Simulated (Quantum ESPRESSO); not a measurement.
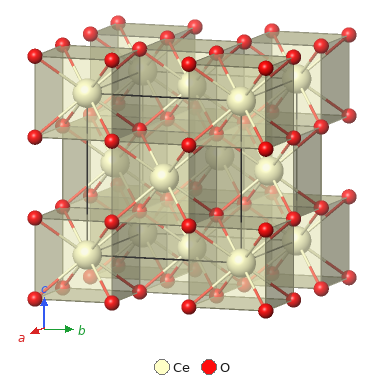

System: CeO₂, space group Fm-3m (No. 225). The picture shows the conventional cell.

Structure:
```xyz
3
Lattice="0.0000 2.7037 2.7037 2.7037 0.0000 2.7037 2.7037 2.7037 0.0000" Properties=species:S:1:pos:R:3 pbc="T T T"
Ce    0.0000    0.0000    0.0000
O     4.0555    4.0555    4.0555
O     1.3518    1.3518    1.3518
```

Method: plane-wave DFT, collinear spins; energies at scaled volumes of the given cell, shape and fractions fixed, counted from the fit's minimum, third-order Birch-Murnaghan fit (Quantum ESPRESSO 7.5). Level: PBEsol, collinear spin.

- k mesh: 9×9×9
- occupations: Fermi–Dirac
- smearing width: 0.05 eV
- potentials: SSSP 1.3 efficiency PBE
- wave cutoff: 748.3 eV
- density cutoff: 5987 eV

What does the calculation give for the energy and pressure against volume? The volume takes the values 12.38, 12.65, 12.91, 13.18, 13.44, 13.70, 13.97 Å³/atom.

A third-order Birch–Murnaghan fit gives V0 = 13.17 Å³/atom, B0 = 192 GPa and B′ = 4.5. The energy is 31.06 meV/atom at volume 12.38 Å³/atom and 26.05 meV/atom at 13.97 Å³/atom; the lowest computed point is at volume 13.18 Å³/atom (0.00 meV/atom), in a single well. The pressure falls from 13.29 GPa at volume 12.38 Å³/atom to −10.04 GPa at 13.97 Å³/atom, and changes sign near 13.16 Å³/atom.

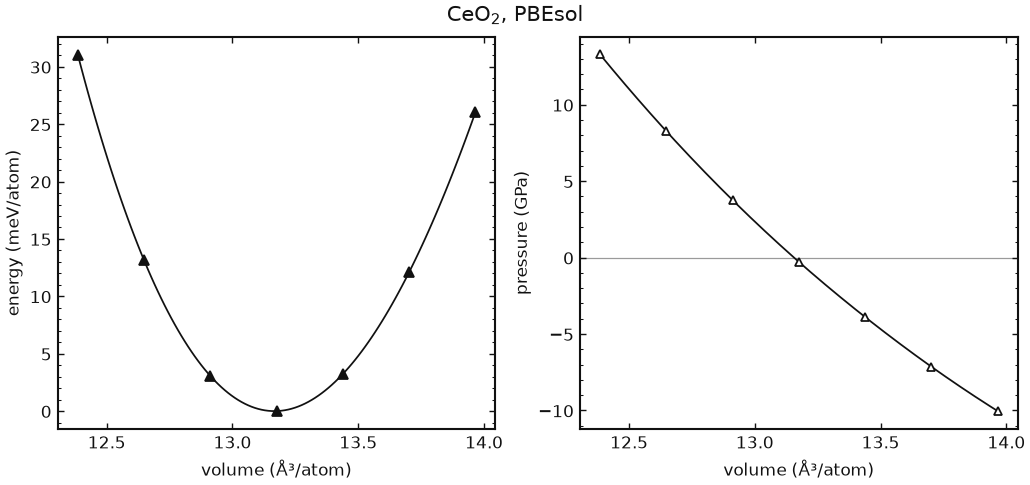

Caveats: may lie on a higher state; potentials made for another functional.

The PBEsol equation of state behind this (3 atoms in its input) took 9.5 min on 2 MPI ranks of Arm Neoverse V2. The command was `OMP_NUM_THREADS=1 mpirun -n 2 pw.x -nk 2 -in pw.in > pw.out`. The host was shared, so the time is rough.
